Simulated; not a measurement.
# Levels of theory for the phonons of LaB6 (Pm-3m)

Aim: how much do the phonons of LaB6 (Pm-3m) hang on the functional and the potentials, and what does each cost?

Method: DFT PBEsol, scalar-relativistic, plane waves, PAW; PAW set soft_1, in the first sound run; inputs show where later runs differ.

## (1) The structure

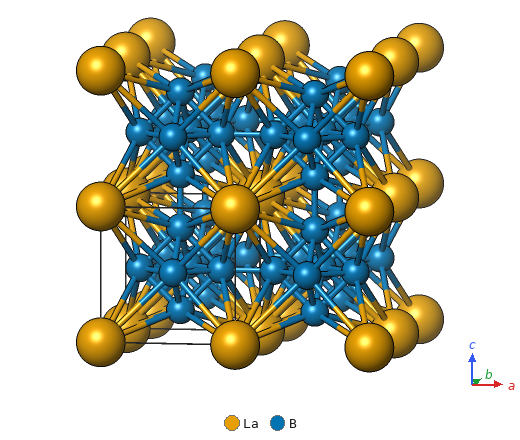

Start, viewed slightly off an axis; lanthanum orange, boron blue. 2×2×2 cells are drawn. Some periodic images of atoms are drawn too.

## (2) Relaxation

The cell and atoms are relaxed, since residual forces and stress would shift the frequencies.

File input.yaml:

```yaml
crystal:
  lattice:
    - [4.157, 0.0, 0.0]
    - [0.0, 4.157, 0.0]
    - [0.0, 0.0, 4.157]
  atoms:
    - { symbol: La, position: [0.0, 0.0, 0.0] }
    - { symbol: B, position: [0.1975, 0.5, 0.5] }
    - { symbol: B, position: [0.5, 0.1975, 0.5] }
    - { symbol: B, position: [0.8025, 0.5, 0.5] }
    - { symbol: B, position: [0.5, 0.8025, 0.5] }
    - { symbol: B, position: [0.5, 0.5, 0.1975] }
    - { symbol: B, position: [0.5, 0.5, 0.8025] }
kpoints:
  mp_grid: { grid: [8, 8, 8] }
hamiltonian:
  xc: pbesol
  pseudopotentials: { kind: paw, paw: { folder: soft_1 }, xc_functional: pbe }
scf:
  occupations: { method: gaussian, width: 0.1 }
output:
  forces: true
  stress: true
  eigenvalues: true
relax:
  adjacent_minimum: "off"
  f_tol: 0.005
  max_steps: 80
  cell: { stress_tol: 0.05 }
```

The run is started by

```bash
$ dft run input.yaml --threads 4 --pin off --max-ram 16384MiB --backend cpu --events-out ev --progress --plain --runs-dir out
```

Numbers of over 12 decimals in the logs are rounded to 6 here.

The program printed:

```text
Engine: dft, aarch64-unknown-linux-gnu
Pseudopotentials: kind: paw
Pseudopotential: La, paw, valence charge 11, recommended cutoff 420 eV (normal), soft_1/La.paw
Pseudopotential: B, paw, valence charge 3, recommended cutoff 420 eV (normal), soft_1/B.paw
Functional definition: PBEsol
  exchange = pbesol_x
  correlation = pbesol_c
Crystal: 7 atoms, lattice volume = 71.836 Å³
Basis set: ecut = 420 eV, 1365 PW (Γ), exchange–correlation on 60×60×60 points (8 copies of the dense FFT grid, shifted against one another)
Bands: 22, of which v1, the nominal top of the filled ones, is band 15 counted from 1 (14 counted from 0)
Symmetry: 48 space group operations
Space group: Pm-3m (ITA 221), of the structure as read, at distance tolerance 4.2e-5 Å
k-points: 35 of 512
Non-local potential: La, projectors of the file, l = 0: 3, l = 1: 2, l = 2: 2, l = 3: 3
Non-local potential: B, projectors of the file, l = 0: 2, l = 1: 2, l = 2: 1
PAW form: soft (Blöchl's): semilocal exchange-correlation on the pseudo side does not see the compensation charge
PAW frozen core: La, regenerated for the run's functional, and the local potential with it (the file was generated under x = pbe(κ = 0.804, μ = 0.219515), c = pbe(β = 0.066725))
PAW frozen core: B, regenerated for the run's functional, and the local potential with it (the file was generated under x = pbe(κ = 0.804, μ = 0.219515), c = pbe(β = 0.066725))
PAW one-centre angular grid: La, 590 points (default); XC on 64 Gauss nodes
PAW one-centre angular grid: B, 110 points (default); XC on 64 Gauss nodes
Initial density: superposition of atomic densities (chi_scale 0.1, normalization cell, long waves kept (reshape's long-wave potential 0.00 eV rms))
Initial wavefunctions: pseudopotential atomic-orbital guess
Functional: x = pbesol(κ = 0.804, μ = 0.123457), c = pbesol(β = 0.046)
SCF iter   1: F=—  HF=-7083.418865 eV  |F-HF|=—  |Δ(HF+E_count)|=         —  Δρ=6.87e-2  dr2=6.48e0  ethr=3.10e-3  ⟨swp⟩=5.3  Hψ=3751  notcnv=0
preconditioner: auto → Kerker (q_TF=auto, 2.345 Å⁻¹)  [metal: Δε(μ)=0.071 eV  Ē_g=11.743 eV  σ=0.100 eV  W_gap=0.38  n_scr=18 (ndim 8)  ℏωp=22.8 eV  f_vac=0.000  D(μ)=1.40/eV (n_scr^D=6)]
SCF iter   2: F=—  HF=-7082.131655 eV  |F-HF|=—  |Δ(HF+E_count)|=    1.29e0  Δρ=3.90e-2  dr2=2.29e0  ethr=3.10e-3  ⟨swp⟩=3.2  Hψ=1661  notcnv=0  defer=47
SCF iter   3: F=—  HF=-7081.410600 eV  |F-HF|=—  |Δ(HF+E_count)|=   7.21e-1  Δρ=5.58e-3  dr2=1.77e-2  ethr=3.10e-3  ⟨swp⟩=4.5  Hψ=1746  notcnv=0  defer=46
SCF iter   4: F=—  HF=-7081.411567 eV  |F-HF|=—  |Δ(HF+E_count)|=   9.67e-4  Δρ=2.40e-3  dr2=8.48e-3  ethr=6.11e-5  ⟨swp⟩=2.3  Hψ=1795  notcnv=0  defer=47
SCF iter   5: F=—  HF=-7081.409544 eV  |F-HF|=—  |Δ(HF+E_count)|=   2.02e-3  Δρ=7.82e-4  dr2=7.16e-4  ethr=2.92e-5  ⟨swp⟩=2.9  Hψ=1327  notcnv=0  defer=47
SCF iter   6: F=—  HF=-7081.409468 eV  |F-HF|=—  |Δ(HF+E_count)|=   7.63e-5  Δρ=9.39e-5  dr2=6.63e-6  ethr=2.47e-6  ⟨swp⟩=2.8  Hψ=1201  notcnv=0  defer=47
SCF iter   7: F=—  HF=-7081.409448 eV  |F-HF|=—  |Δ(HF+E_count)|=   1.91e-5  Δρ=2.09e-5  dr2=5.78e-7  ethr=2.29e-8  ⟨swp⟩=2.0  Hψ=1216  notcnv=0  defer=47
SCF iter   8: F=-7081.409448 eV  HF=-7081.409448 eV  |F-HF|=6.15e-9  |Δ(HF+E_count)|=   7.91e-8  Δρ=3.13e-6  dr2=1.22e-8  ethr=3.45e-10  ⟨swp⟩=11.5  Hψ=4389  notcnv=0
SCF 1 converged in 8 iterations: F = -7081.409448 eV  dr2 = 1.22e-8
  greatest PAW one-centre occupation: 0.969 electrons in one spin orbital (limit 2), on the La atom at site 0 (counted from 0), in its partial waves of l = 0
relax step   1: F+E_penalty+E_count = -7081.40944839 eV  Δ(F+E_penalty+E_count) = +0.000e0 eV  max|allowed force component| = 6.343e-1 eV/Å  Δτ_max = 0.0000 Å  P = -3.863 GPa  Ω = 71.836 Å³  (8 SCF iters, dr2 threshold 1.00e-7 eV, accepted)
Crystal: 7 atoms, lattice volume = 70.949 Å³
Basis set: ecut = 420 eV, 1357 PW (Γ), exchange–correlation on 60×60×60 points (8 copies of the dense FFT grid, shifted against one another)
Initial density: handed on by an earlier stage of this run
Initial wavefunctions: those handed on with the density
iter 1 solved again at ethr=3.91e-5 eV; its pass at ethr=3.10e-3 eV (dr2=1.13e-2 eV) is discarded
SCF iter   1: F=—  HF=-7081.439000 eV  |F-HF|=—  |Δ(HF+E_count)|=         —  Δρ=2.47e-3  dr2=1.18e-2  ethr=3.91e-5  ⟨swp⟩=1.3  Hψ=4046  notcnv=0
preconditioner: auto → Kerker (q_TF=auto, 2.350 Å⁻¹)  [metal: Δε(μ)=0.122 eV  Ē_g=10.608 eV  σ=0.100 eV  W_gap=0.48  n_scr=18 (ndim 8)  ℏωp=22.9 eV  f_vac=0.000  D(μ)=0.78/eV (n_scr^D=0)]
SCF iter   2: F=—  HF=-7081.436516 eV  |F-HF|=—  |Δ(HF+E_count)|=   2.48e-3  Δρ=1.26e-3  dr2=3.29e-3  ethr=3.91e-5  ⟨swp⟩=2.3  Hψ=961  notcnv=0
SCF iter   3: F=—  HF=-7081.435527 eV  |F-HF|=—  |Δ(HF+E_count)|=   9.89e-4  Δρ=1.42e-4  dr2=2.27e-5  ethr=1.14e-5  ⟨swp⟩=2.1  Hψ=1116  notcnv=0
SCF iter   4: F=—  HF=-7081.435501 eV  |F-HF|=—  |Δ(HF+E_count)|=   2.57e-5  Δρ=6.03e-5  dr2=3.21e-6  ethr=7.84e-8  ⟨swp⟩=2.1  Hψ=1255  notcnv=0
SCF iter   5: F=-7081.435501 eV  HF=-7081.435501 eV  |F-HF|=2.21e-8  |Δ(HF+E_count)|=   4.48e-8  Δρ=1.14e-5  dr2=9.81e-8  ethr=2.41e-9  ⟨swp⟩=7.3  Hψ=4126  notcnv=0
SCF 2 converged in 5 iterations: F = -7081.435501 eV  dr2 = 9.81e-8
relax step   2: F+E_penalty+E_count = -7081.43550121 eV  Δ(F+E_penalty+E_count) = -2.605e-2 eV  max|allowed force component| = 3.955e-1 eV/Å  Δτ_max = 0.0033 Å  P = -1.583 GPa  Ω = 70.949 Å³  energy of the carried Pulay correction = +7.842e-4 eV  (5 SCF iters, dr2 threshold 7.00e-7 eV, accepted)
Crystal: 7 atoms, lattice volume = 70.476 Å³
iter 1 solved again at ethr=4.58e-5 eV; its pass at ethr=3.10e-3 eV (dr2=1.33e-2 eV) is discarded
SCF iter   1: F=—  HF=-7081.449825 eV  |F-HF|=—  |Δ(HF+E_count)|=         —  Δρ=3.06e-3  dr2=1.43e-2  ethr=4.58e-5  ⟨swp⟩=1.1  Hψ=3846  notcnv=0
preconditioner: auto → Resta (q_TF=auto, 2.353 Å⁻¹)  ε∞=5.7  [insulator: Δε(μ)=0.145 eV  Ē_g=10.637 eV  σ=0.100 eV  W_gap=0.53  n_scr=18 (ndim 8)  ℏωp=23.0 eV  f_vac=0.000  D(μ)=0.69/eV (n_scr^D=0)  ε∞_Penn≈5.7]
SCF iter   2: F=—  HF=-7081.445905 eV  |F-HF|=—  |Δ(HF+E_count)|=   3.92e-3  Δρ=1.26e-3  dr2=2.10e-3  ethr=4.58e-5  ⟨swp⟩=2.5  Hψ=1124  notcnv=0
SCF iter   3: F=—  HF=-7081.445169 eV  |F-HF|=—  |Δ(HF+E_count)|=   7.36e-4  Δρ=1.19e-4  dr2=1.03e-5  ethr=7.25e-6  ⟨swp⟩=2.0  Hψ=1122  notcnv=0
SCF iter   4: F=—  HF=-7081.445142 eV  |F-HF|=—  |Δ(HF+E_count)|=   2.71e-5  Δρ=4.11e-5  dr2=7.70e-7  ethr=2.41e-9  ⟨swp⟩=8.7  Hψ=4454  notcnv=0
SCF iter   5: F=-7081.445142 eV  HF=-7081.445142 eV  |F-HF|=3.38e-10  |Δ(HF+E_count)|=   5.11e-8  Δρ=4.37e-6  dr2=1.26e-8  ethr=2.41e-9  ⟨swp⟩=5.0  Hψ=3081  notcnv=0
SCF 3 converged in 5 iterations: F = -7081.445142 eV  dr2 = 1.26e-8
relax step   3: F+E_penalty+E_count = -7081.44514162 eV  Δ(F+E_penalty+E_count) = -9.640e-3 eV  max|allowed force component| = 5.976e-2 eV/Å  Δτ_max = 0.0067 Å  P = -0.082 GPa  Ω = 70.476 Å³  energy of the carried Pulay correction = +1.206e-3 eV  (5 SCF iters, dr2 threshold 7.00e-7 eV, accepted)
[...]
relax step   4: F+E_penalty+E_count = -7081.44538602 eV  Δ(F+E_penalty+E_count) = -2.444e-4 eV  max|allowed force component| = 5.738e-3 eV/Å  Δτ_max = 0.0011 Å  P = +0.070 GPa  Ω = 70.397 Å³  energy of the carried Pulay correction = +1.276e-3 eV  (3 SCF iters, dr2 threshold 2.23e-7 eV, accepted)
[...]
relax step   5: F+E_penalty+E_count = -7081.44536843 eV  Δ(F+E_penalty+E_count) = +1.759e-5 eV  max|allowed force component| = 3.177e-4 eV/Å  Δτ_max = 0.0001 Å  P = +0.001 GPa  Ω = 70.426 Å³  energy of the carried Pulay correction = +1.251e-3 eV  (4 SCF iters, dr2 threshold 1.23e-8 eV, accepted)
Initial wavefunctions: pseudopotential atomic-orbital guess (no wavefunctions were taken with the density)
iter 1 solved again at ethr=3.21e-8 eV; its pass at ethr=3.10e-3 eV (dr2=9.32e-6 eV) is discarded
SCF iter   1: F=—  HF=-7081.444209 eV  |F-HF|=—  |Δ(HF+E_count)|=         —  Δρ=4.27e-5  dr2=1.46e-7  ethr=3.21e-8  ⟨swp⟩=4.4  Hψ=6176  notcnv=0
preconditioner: auto → Resta (q_TF=auto, 2.353 Å⁻¹)  ε∞=5.7  [insulator: Δε(μ)=0.136 eV  Ē_g=10.593 eV  σ=0.100 eV  W_gap=0.51  n_scr=18 (ndim 8)  ℏωp=23.0 eV  f_vac=0.000  D(μ)=0.71/eV (n_scr^D=0)  ε∞_Penn≈5.7]
SCF iter   2: F=—  HF=-7081.444188 eV  |F-HF|=—  |Δ(HF+E_count)|=   2.14e-5  Δρ=2.26e-5  dr2=4.17e-8  ethr=5.03e-10  ⟨swp⟩=1.4  Hψ=817  notcnv=0
SCF iter   3: F=—  HF=-7081.444188 eV  |F-HF|=—  |Δ(HF+E_count)|=   9.29e-8  Δρ=4.38e-7  dr2=1.42e-10  ethr=1.44e-10  ⟨swp⟩=2.0  Hψ=1214  notcnv=0
SCF iter   4: F=-7081.444188 eV  HF=-7081.444188 eV  |F-HF|=5.46e-12  |Δ(HF+E_count)|=  5.46e-12  Δρ=9.31e-8  dr2=9.14e-12  ethr=1.00e-12  ⟨swp⟩=5.7  Hψ=2862  notcnv=0
SCF 6 converged in 4 iterations: F = -7081.444188 eV  dr2 = 9.14e-12
relax step   6: F+E_penalty+E_count = -7081.44418816 eV  Δ(F+E_penalty+E_count) = +1.180e-3 eV  max|allowed force component| = 7.166e-4 eV/Å  Δτ_max = 0.0000 Å  P = -0.022 GPa  Ω = 70.426 Å³  stress off target by 2.19e-2 GPa  SCF on the basis re-selected at this cell (its energy is not comparable with the rows above)  (4 SCF iters)
basis re-selected at this cell: Δ(F+E_penalty+E_count) = +1.180e-3 eV, ΔP = -0.023 GPa vs the last step (what re-selecting the basis moved, of the pressure what is left beyond the Pulay correction that the steps carried, after the strain that the cell walked since its last selection, with what the two solves' SCF thresholds leave and, on support functions, any second-order correction that the steps lacked; it is no m [...]
SCF converged after 4 iterations
Free energy (F): -7081.444188 eV
Harris-Foulkes:  -7081.444188 eV  (|F-HF|=5.46e-12)
Internal energy: -7081.440658 eV  (E = F + TS)
E sigma→0 (E₀):  -7081.442423 eV
Entropy (-TS):   -0.003530 eV (-0.504 meV/atom)
Fermi energy:    12.122765 eV
--- Per-component energies (eV) ---
  E_band       = 51.024413
  E_kinetic    = 490.664901
  E_local      = -344.322304  (includes V_loc(G=0)·N_el)
  E_nonlocal   = 137.736431
  E_hartree    = 119.552684
  E_xc         = -340.933206
  E_vxc        = -380.159740  (∫ρ·V_xc dr)
  E_paw        = -5780.736669  (= ΣΔE_a)
  E_vpaw       = -92.000272  (= ΣTr[D̂ρ^β])
  E_aug_tail   = 0.000038  (compensation charges beyond the density's cutoff)
  E_ewald      = -1363.659835
  E_core_change = 0.257302  (= ΣΔE_core)
  E_smearing   = -0.003530  (= −TS)
  E_closure    = -0.000000  (closes the sum)
  Σ components = -7081.444188   (vs F -7081.444188, Δ=0.00e0)
--- Forces (eV/Å), atoms counted from 1 ---
  atom   1  La    -0.00000000    -0.00000000    -0.00000000
  atom   2  B     -0.00071655    -0.00000000     0.00000000
  atom   3  B     -0.00000000    -0.00071655    -0.00000000
  atom   4  B      0.00071655     0.00000000     0.00000000
  atom   5  B      0.00000000     0.00071655     0.00000000
  atom   6  B      0.00000000     0.00000000    -0.00071655
  atom   7  B     -0.00000000    -0.00000000     0.00071655
  max |Σ_I F_I| component: 6.94e-18 eV/Å
--- Stress (GPa, compression-positive) ---
       -0.021929       0.000000       0.000000
        0.000000      -0.021929      -0.000000
        0.000000      -0.000000      -0.021929
  P = ⅓ Tr σ = -0.0219 GPa (-0.219 kbar)
--- Band table (eV; the first three rows and the last of 35) ---
  k-point 0: bands = [... 11 lower, 10.3417, 10.3417, 10.3417, 12.4051, 12.4051, 12.4051, 13.7396, 13.7396, ... 3 higher]
  k-point 1: bands = [... 11 lower, 9.9154, 9.9154, 10.3926, 11.7066, 12.8868, 12.8868, 13.7767, 14.0768, ... 3 higher]
  k-point 2: bands = [... 11 lower, 9.2883, 9.2883, 10.5238, 10.6979, 13.5090, 13.5090, 13.7959, 14.1562, ... 3 higher]
  k-point 34: bands = [... 11 lower, 9.8333, 9.8333, 9.8333, 13.6864, 13.9893, 13.9893, 13.9893, 14.0066, ... 3 higher]
--- Relaxed structure (5 steps of the walk, 5 accepted, 1 SCFs on fresh bases) ---
  F+E_penalty+E_count = -7081.44418816 eV   max|allowed force component| = 7.166e-4 eV/Å   (the final SCF, on the basis selected at the relaxed cell)
  cell:  # Å, volume = 70.4263 Å³
    - [4.129635, 0, 0]
    - [0, 4.129635, 0]
    - [0, 0, 4.129635]
  atoms:
    - { symbol: La, position: [2.3845815677196066e-19, 0, 0] }
    - { symbol: B, position: [0.199665, 0.5, 0.5] }
    - { symbol: B, position: [0.5, 0.199665, 0.5] }
    - { symbol: B, position: [0.800335, 0.5, 0.5] }
    - { symbol: B, position: [0.5, 0.800335, 0.5] }
    - { symbol: B, position: [0.5, 0.5, 0.199665] }
    - { symbol: B, position: [0.5, 0.5, 0.800335] }
```

Wall time 7.7 s (4 threads of Arm Neoverse V1, shared host); peak memory 0.41 GiB.

Relaxation path:

```csv
step,energy less that of the first step (eV),largest force component (eV/Å),pressure (GPa),volume (Å³)
1,0.0000,0.6343,-3.86,71.84
2,-0.0261,0.3955,-1.58,70.95
3,-0.0357,0.0598,-0.08,70.48
4,-0.0359,0.0057,0.07,70.40
5,-0.0359,0.0003,0.00,70.43
6*,-0.0347,0.0007,-0.02,70.43
```

Relaxation steps marked * repeat the geometry before them on a plane-wave basis chosen anew for their cell, so energy and pressure can jump there.

Forces are held to the 48 operations that the run works with; a distortion that breaks them can't arise in this run.

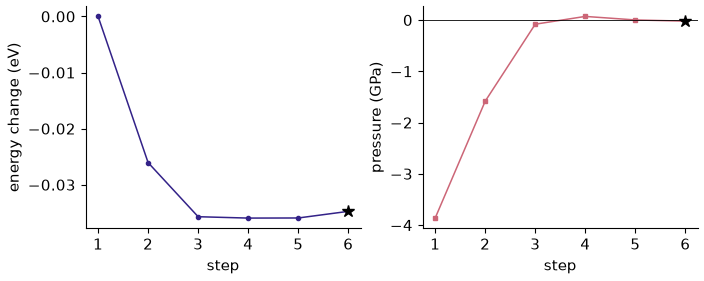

Energy and pressure along the relaxation. Stars mark steps on a basis chosen anew.

```csv
"conventional cell, symmetrised",before,after,change
a (Å),4.157,4.130,-0.7 %
b (Å),4.157,4.130,-0.7 %
c (Å),4.157,4.130,-0.7 %
volume (Å³/atom),10.26,10.06,-2.0 %
```

This step gave:

```yaml
pressure: -0.02193 GPa
volume_per_atom: 10.06 Å³
gap_on_the_k_mesh: 0 eV
```

In this step the volume went from 10.26 to 10.06 Å³/atom.

## (3) Tight relaxation

Phonons need a cell at rest on their own settings, so the relaxation is repeated with tight tolerances on forces and stress on the k mesh and occupations of the first response run.

input.yaml, the sections that differ from step 2:

```yaml
crystal:
  lattice:
    - [4.1296350443, 0.0, 0.0]
    - [0.0, 4.1296350443, 0.0]
    - [0.0, 0.0, 4.1296350443]
  atoms:
    - { symbol: La, position: [0.0, 0.0, 0.0] }
    - { symbol: B, position: [0.1996654871, 0.5, 0.5] }
    - { symbol: B, position: [0.5, 0.1996654871, 0.5] }
    - { symbol: B, position: [0.8003345129, 0.5, 0.5] }
    - { symbol: B, position: [0.5, 0.8003345129, 0.5] }
    - { symbol: B, position: [0.5, 0.5, 0.1996654871] }
    - { symbol: B, position: [0.5, 0.5, 0.8003345129] }
scf:
  occupations: { method: methfessel_paxton, width: 0.2 }
relax:
  adjacent_minimum: "off"
  f_tol: 0.001
  max_steps: 60
  cell: { stress_tol: 0.01 }
# kpoints, hamiltonian, output: as in step 2
```

The program printed:

```text
[...]
Crystal: 7 atoms, lattice volume = 70.426 Å³
Basis set: ecut = 420 eV, 1357 PW (Γ), exchange–correlation on 60×60×60 points (8 copies of the dense FFT grid, shifted against one another)
Bands: 22, of which v1, the nominal top of the filled ones, is band 15 counted from 1 (14 counted from 0)
Symmetry: 48 space group operations
[...]
k-points: 35 of 512
[...]
cell:  # Å, volume = 70.4179 Å³
    - [4.129470, 0, 0.0]
    - [0, 4.129470, 0]
    - [0.0, 0, 4.129470]
  atoms:
    - { symbol: La, position: [0, 0, 0] }
    - { symbol: B, position: [0.199657, 0.5, 0.5] }
    - { symbol: B, position: [0.5, 0.199657, 0.5] }
    - { symbol: B, position: [0.800343, 0.5, 0.5] }
    - { symbol: B, position: [0.5, 0.800343, 0.5] }
    - { symbol: B, position: [0.5, 0.5, 0.199657] }
    - { symbol: B, position: [0.5, 0.5, 0.800343] }
[key lines of the parts left out:]
SCF converged after 5 iterations
Free energy (F): -7081.442276 eV
Fermi energy:    12.125940 eV
P = ⅓ Tr σ = -0.0040 GPa (-0.040 kbar)
```

Run time: 4 s. Hardware: 4 threads; peak memory 0.41 GiB; 14 s of CPU time.

Little changed from the start: no atom moved by 0.005 Å and no cell edge by 0.1 %.

This step gave:

| Property | Result |
| --- | --- |
| pressure | -0.003951 GPa |

The largest force component left is 0.92 meV/Å and the pressure is -0.004 GPa, within the tolerances set. The cell now holds 10.06 Å³/atom.

(Continued in part 2 of 3.)

[Logs are printed without paths, hosts, clocks, repeated set-up lines and the standing remarks that a program may print on its own settings, such as how far it seeks lower states.]

[Hosts, paths, dates, database ids (printed as entryN), source tags and the programs' standing remarks are cut or masked in the printed files.]
